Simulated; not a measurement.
# Charge state 0 of H_i (6-fold void) in NaZnF3 (Pnma), part 2 of 2

How does the lattice of NaZnF3 (Pnma) respond to H_i (6-fold void) at charge 0, and which states lie at the filling edge? The model is a cell of 80 host atoms with 1 H put in.

Plane-wave PAW DFT, PBEsol; relaxation and single points of a defect supercell.

So far: Starting point; Relaxing the atoms, PBEsol.

### 2. Relaxing the atoms, PBEsol (continued)

Level of this step: plane-wave PAW DFT, PBEsol; relaxation of all atoms of a defect supercell.

The steps of the relaxation:

| step | energy less that of the first step (eV) | largest force component (eV/Å) |
| --- | --- | --- |
| 1 | 0.0000 | 1.2263 |
| 2 | -0.9802 | 0.7314 |
| 3 | -1.6764 | 0.1535 |
| 4 | -1.7012 | 0.0776 |
| 5 | -1.7091 | 0.0459 |
| 6 | -1.7106 | 0.0195 |
| 7 | -1.7106 | 0.0194 |
| 8 | -1.7112 | 0.0163 |

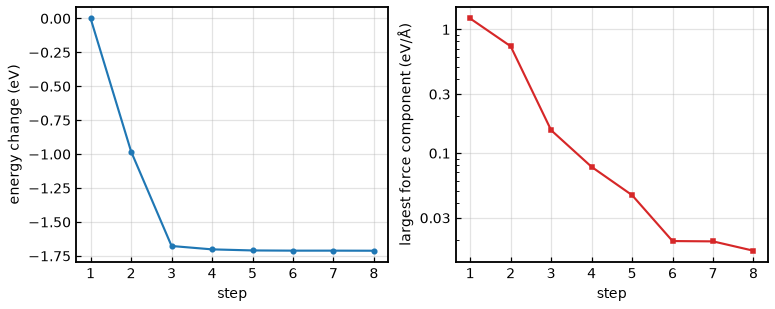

Energy and largest force along the relaxation.

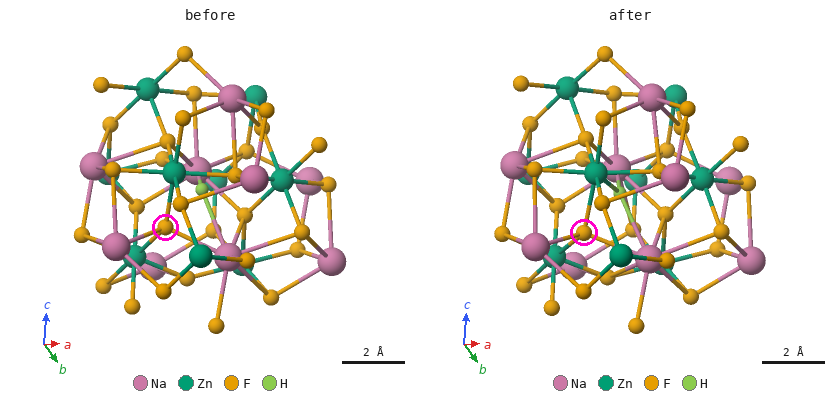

Before and after: the atoms that start within 5 Å of the centre. F65, which moves most, is ringed if it is among them.

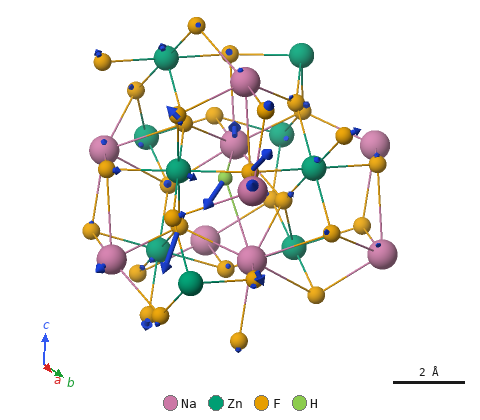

Displacements in the relaxation from the typed sites near the centre, exaggerated, the mean shift taken out; the longest in the cell stands for 0.25 Å.

The atoms that moved most (Å, from the sites as typed, ahead of the random displacement, the mean shift of all atoms taken out):

| atom | dx | dy | dz | length |
| --- | --- | --- | --- | --- |
| F65 | -0.220 | -0.080 | 0.090 | 0.251 |
| F50 | 0.031 | 0.217 | 0.065 | 0.229 |
| H81 | -0.212 | -0.010 | 0.040 | 0.216 |
| Na14 | 0.096 | -0.027 | -0.074 | 0.124 |
| Na11 | -0.036 | 0.094 | 0.010 | 0.102 |
| F53 | -0.003 | 0.029 | -0.092 | 0.097 |
| Na6 | -0.010 | -0.061 | 0.068 | 0.092 |
| F57 | -0.009 | -0.083 | 0.009 | 0.084 |

The largest force component ends at 0.0163 eV/Å, within the tolerance of 0.02 eV/Å. The energy fell by 1.71 eV, counted from the randomly displaced start.

Neighbours of H81 at the end:

| atom | distance (Å) |
| --- | --- |
| Zn21 | 1.862 |
| F65 | 1.925 |
| F74 | 2.053 |
| F50 | 2.059 |
| F53 | 2.096 |
| Na14 | 2.273 |
| Na6 | 2.459 |
| Zn20 | 2.742 |

### 3. Single point on the relaxed structure

This run also reports how far each state near the gap is spread, and the spin density at the nuclei.

Contents of q0_M1.point/input.yaml:

```yaml
crystal:
  checkpoint: "../q0_M1.relax.run"
  host: checkpoint
basis:
  ecutwfc: 420
  xc_grid: 2
hamiltonian:
  xc: pbesol
kpoints:
  mp_grid: { grid: [1, 1, 1] }
magnetization:
  spin_polarized: true
  initial_magnetization: 1
  spin_locking: { lock_magnetization: hard }
scf:
  occupations: { method: fixed }
  max_iter: 100
output:
  forces: true
  eigenvalues: true
  charged_corrections:
    epsilon: 2.34
    static_epsilon: [8.15, 14.76, 7.91]
    defect_position: [0.241095, 0.45083, 0.559345]
  eigenstates: { localisation: true }
  populations: true
  efg: {}
checkpoint:
  read: "../q0_M1.relax.run"
  write: "../q0_M1.point.run"
  compress: false
  write_wavefunctions: false
  write_every: 100000
```

Started as:

```console
> dft run input.yaml --threads 4 --pin off --max-ram 6594MiB --backend cpu --events-out ev --progress --plain --runs-dir out
```

Numbers of over 12 decimals in the logs are rounded to 6 here.

Output:

```text
[...]
crystal.checkpoint: the structure is that of <dir>, a `relax` run, at its step 8: its result, under pbesol at a charge of 0 e; 81 atoms read, 0 with a starting moment; crystal.structure_sha256 for this input is
[...]
Crystal: 81 atoms, lattice volume = 936.794 Å³
Basis set: ecut = 420 eV, 18313 PW (Γ), exchange–correlation on 150×150×150 points (8 copies of the dense FFT grid, shifted against one another)
Bands: 418, of which v1, the nominal top of the filled ones, is band 337 counted from 1 (336 counted from 0)
Symmetry: 1 space group operations
[...]
k-points: 1
[...]
Stability of the state it starts from, as read at its close in the collinear treatment: not read negative (Ritz values of 1 − χ₀K, real part plus size of imaginary part, from 1.0 to 1.1, by its mixing steps under no symmetry); [...]
Starting moments: Σ|m| = 1 μB on 81 of 81 sites; this step starts from the density that it was given
[...]
SCF iter   1: F=—  HF=-114607.780253 eV  |F-HF|=—  |Δ(HF+E_count)|=         —  Δρ=1.43e-6 (↑1.33e-6 ↓1.43e-6)  dr2=4.38e-8  dr2_m=3.87e-10  M=1.000 μB ∫|m|=1.033 μB  β_m=0.30  ethr=2.06e-11  ⟨swp⟩=3.5  Hψ=2051  notcnv=0
[...]
SCF iter   2: F=-114607.780253 eV  HF=-114607.780253 eV  |F-HF|=4.37e-10  |Δ(HF+E_count)|=   8.06e-9  Δρ=5.03e-7 (↑4.92e-7 ↓5.03e-7)  dr2=8.21e-9  dr2_m=1.54e-10  M=1.000 μB ∫|m|=1.033 μB  ethr=6.51e-12  ⟨swp⟩=3.0  Hψ=1932  notcnv=0
SCF 1 converged in 2 iterations: F = -114607.780253 eV  dr2 = 8.21e-9
[...]
SCF converged after 2 iterations
[...]
Magnetization: 1.0000 μB (337.0000 up, 336.0000 down)
Absolute magnetization: 1.0375 μB (∫|ρ↑−ρ↓|, with the PAW one-centre terms)
[...]
Per-site moments (μB) at R_I (Å): [(6.950164356753494e-5, 0.936412), (7.419421534726628e-5, 0.940280), (5.500694508161637e-5, 0.938671), [... 78 left out ...]
Free energy (F): -114607.780253 eV
[...]
Internal energy: -114607.780253 eV  (E = F + TS)
E sigma→0 (E₀):  -114607.780253 eV
Fermi energy:    4.838474 (↑ 4.838474, ↓ 3.374710) eV
[...]
--- Forces (eV/Å), atoms counted from 1 ---
  atom   1  Na    -0.00129920     0.00005727    -0.00127442
  atom   2  Na     0.00110335    -0.00029328     0.00048409
  [... 3 atoms left out ...]
  atom   6  Na     0.00178639     0.00142229    -0.00626817
  [... 7 atoms left out ...]
  atom  14  Na     0.00436534    -0.00227604     0.00053824
  [... 5 atoms left out ...]
  atom  20  Zn    -0.00241760    -0.00000286     0.00064727
  atom  21  Zn    -0.01631032     0.00592234     0.00134187
  [... 21 atoms left out ...]
  atom  43  F      0.00242117     0.00077379    -0.00286668
  [... 6 atoms left out ...]
  atom  50  F      0.00456272    -0.00253508     0.00035539
  [... 2 atoms left out ...]
  atom  53  F      0.00325886    -0.00005518    -0.00314267
  [... 11 atoms left out ...]
  atom  65  F      0.00204174    -0.00211339     0.00079296
  [... 8 atoms left out ...]
  atom  74  F     -0.00117442     0.00085839     0.00197603
  [... 6 atoms left out ...]
  atom  81  H      0.00372997    -0.00441954     0.00393587
  max |Σ_I F_I| component: 6.13e-5 eV/Å
--- PAW observables at the nuclei: V_zz in 10²¹ V/m², potentials from the cell's mean, atoms counted from 1 ---
  [... 10 lines on atoms farther from the defect left out ...]
  atom   6  Na V_zz =    -0.399690   η = 0.4281   by run symmetry: allowed
            electrostatic potential = -978.292277 V   contact ρ = 5875.755416 e/Å³   contact ρ_s (e/Å³): all electrons +0.041043, valence +0.040272
  [... 14 lines on atoms farther from the defect left out ...]
  atom  14  Na V_zz =    -0.559154   η = 0.4849   by run symmetry: allowed
[...]
atom  20  Zn V_zz =    +0.632754   η = 0.3530   by run symmetry: allowed
[...]
atom  21  Zn V_zz =    -0.761039   η = 0.6937   by run symmetry: allowed
[...]
atom  43  F  V_zz =    +8.670840   η = 0.1407   by run symmetry: allowed
[...]
atom  50  F  V_zz =    +7.344230   η = 0.4048   by run symmetry: allowed
[...]
atom  53  F  V_zz =    +9.267390   η = 0.1191   by run symmetry: allowed
[...]
atom  65  F  V_zz =    +6.851366   η = 0.1437   by run symmetry: allowed
[...]
atom  74  F  V_zz =    +7.962350   η = 0.3187   by run symmetry: allowed
[...]
atom  81  H  V_zz =    +0.323828   η = 0.5682   by run symmetry: allowed
[...]
--- Band table (eV) ---
[...]
--- Löwdin populations: 81 sites ---
  site symbol       q [e]    m [muB]
     0     Na      8.2452     0.0030
     1     Na      8.2413     0.0003
  [... 3 atoms left out ...]
     5     Na      8.2495     0.0077
  [... 7 atoms left out ...]
    13     Na      8.2533     0.0130
  [... 5 atoms left out ...]
    19     Zn     10.4623     0.0025
    20     Zn     10.4736     0.0292
  [... 21 atoms left out ...]
    42      F      7.7070     0.0029
  [... 6 atoms left out ...]
    49      F      7.6803     0.0626
  [... 2 atoms left out ...]
    52      F      7.6864     0.0443
  [... 11 atoms left out ...]
    64      F      7.6688     0.0794
  [... 8 atoms left out ...]
    73      F      7.6839     0.0360
  [... 6 atoms left out ...]
    80      H      1.0518     0.6574
  spilling = 0.004204 (of n_electrons = 673.000000)
```

Run time: 24 s. Hardware: 4 threads of Arm Neoverse V2, shared host; peak memory 2.2 GiB; 90 s of CPU time.

States next to the filling edge at the first k-point, on the run's own zero (eigenstates.tsv). The participation number counts the atoms that a state is spread over, of 81; bands count from 0.

| spin | band | energy (eV) | occupation | participation | largest share on | share |
| --- | --- | --- | --- | --- | --- | --- |
| down | 330 | 2.614 | 1.00 | 48.1 | Zn20 | 0.05 |
| down | 331 | 3.304 | 1.00 | 27.3 | Zn23 | 0.08 |
| down | 332 | 3.339 | 1.00 | 31.7 | Zn17 | 0.07 |
| down | 333 | 3.342 | 1.00 | 26.9 | Zn24 | 0.06 |
| down | 334 | 3.354 | 1.00 | 33.8 | Zn17 | 0.05 |
| down | 335 | 3.375 | 1.00 | 38.7 | Zn29 | 0.04 |
| down | 336 | 6.468 | 0.00 | 8.1 | H81 | 0.32 |
| down | 337 | 7.637 | 0.00 | 23.3 | H81 | 0.18 |
| down | 338 | 9.710 | 0.00 | 37.2 | Zn21 | 0.08 |
| down | 339 | 9.778 | 0.00 | 45.2 | Zn25 | 0.07 |
| down | 340 | 9.809 | 0.00 | 43.1 | Zn26 | 0.07 |
| up | 331 | 3.294 | 1.00 | 26.4 | Zn23 | 0.08 |
| up | 332 | 3.327 | 1.00 | 30.7 | Zn23 | 0.07 |
| up | 333 | 3.340 | 1.00 | 25.7 | Zn24 | 0.07 |
| up | 334 | 3.352 | 1.00 | 31.8 | Zn17 | 0.06 |
| up | 335 | 3.372 | 1.00 | 33.5 | Zn32 | 0.05 |
| up | 336 | 4.838 | 1.00 | 4.0 | H81 | 0.46 |
| up | 337 | 7.324 | 0.00 | 69.0 | H81 | 0.03 |
| up | 338 | 9.665 | 0.00 | 31.4 | Zn21 | 0.11 |
| up | 339 | 9.767 | 0.00 | 41.6 | Zn25 | 0.08 |
| up | 340 | 9.806 | 0.00 | 44.1 | Zn26 | 0.06 |
| up | 341 | 9.821 | 0.00 | 31.5 | Zn24 | 0.10 |

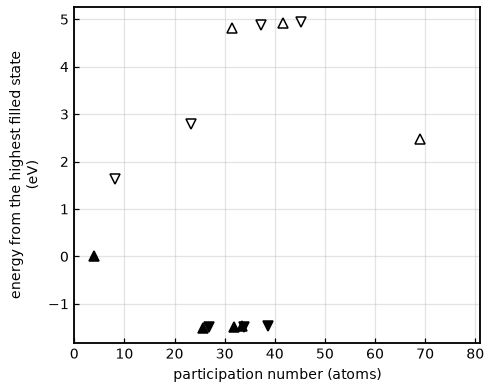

States next to the filling edge at the first k-point: energy against spread. Filled marks are occupied, open marks empty; triangles up and down are the spins.

Under PBEsol at the zone centre alone, the highest filled state is spin up, spread over 4 of 81 atoms, and the lowest empty one, 1.63 eV above it, is spin down, spread over 8 of 81 atoms.

Löwdin populations of the atoms near the centre, and their excess over far atoms of the same element, which can also hold differences between inequivalent host sites (the log counts sites from 0):

| atom | distance from the centre (Å) | electrons | excess |
| --- | --- | --- | --- |
| H81 | 0.21 | 1.052 | - |
| F74 | 1.96 | 7.684 | -0.024 |
| Zn21 | 1.99 | 10.474 | 0.016 |
| F53 | 2.02 | 7.686 | -0.022 |
| Na14 | 2.09 | 8.253 | 0.011 |
| F50 | 2.09 | 7.680 | -0.028 |
| F65 | 2.12 | 7.669 | -0.039 |
| Na6 | 2.59 | 8.249 | 0.008 |

The largest moments in the atoms' spheres: H81 0.47, F65 0.09, F50 0.07, F53 0.05, F74 0.04, Zn21 0.02 μB.

Contact couplings A = (2/3) μ0 ge μB gN μN ρs / (2S h), for each element's most abundant magnetic isotope:

| atom | isotope | distance from the centre (Å) | contact spin density (e/Å³) | A (MHz) |
| --- | --- | --- | --- | --- |
| H81 | 1H | 0.21 | 1.73 | 1144.5 |
| F65 | 19F | 2.12 | 0.990 | 617.5 |
| F53 | 19F | 2.02 | 0.795 | 495.9 |
| F50 | 19F | 2.09 | 0.706 | 439.9 |
| F74 | 19F | 1.96 | 0.606 | 378.0 |
| Zn21 | 67Zn | 1.99 | 1.70 | 70.8 |
| F43 | 19F | 2.87 | 0.0597 | 37.2 |
| F51 | 19F | 4.80 | 0.0458 | 28.5 |
| F57 | 19F | 4.55 | 0.0443 | 27.6 |
| F38 | 19F | 2.92 | 0.0378 | 23.6 |

### 4. Results

| Quantity | Value |
| --- | --- |
| charge | 0 |
| total moment | 1.00 μB, locked in the input |
| energy gained in the first finished relaxation of this state as set up | 1.71 eV, from the start as set up |
| largest displacement from the places given at the start | 0.25 Å |
| neighbours of H81 | Zn 1.86, F 1.92, F 2.05, F 2.06, F 2.10, Na 2.27 Å |
| highest filled state at the first k-point | spin up, spread over 4 of 81 atoms |
| lowest empty state at the first k-point | 1.63 eV above it, spin down, spread over 8 of 81 atoms |
| largest moment in an atom's sphere | 0.47 μB on H81 |
| largest contact hyperfine coupling | 1145 MHz (1H, H81) |

What this shows: At charge 0 the cell relaxes by 1.71 eV from its start (a figure that depends in part on that start) in its first finished relaxation; after the last one (PBEsol) atoms stand up to 0.25 Å from the places given at the start; at the first k-point the highest filled state is spread over 4 of 81 atoms and the lowest empty one lies 1.63 eV above it. The energy fell by 1.711 eV from the randomly displaced start; against the sites as typed, F65 ends farthest off, by 0.25 Å, once the mean shift is taken out. What this leaves open: sampling at the zone centre alone can move energies of charged and open-shell states by tenths of an eV or more in cells of this size; PBEsol makes the gap too small and tends to spread out bound carriers.

[Logs are printed without paths, hosts, clocks, repeated set-up lines and the standing remarks that a program may print on its own settings, such as how far it seeks lower states.]

[Hosts, paths, dates, database ids (printed as entryN), source tags and the programs' standing remarks are cut or masked in the printed files.]

[A defect's name tells the site on which it was built; relaxed atoms can leave that site.]

[For some hosts the program warned that the k-mesh of the response run may be too coarse for force constants and the static dielectric constant; such warnings are not shown here.]
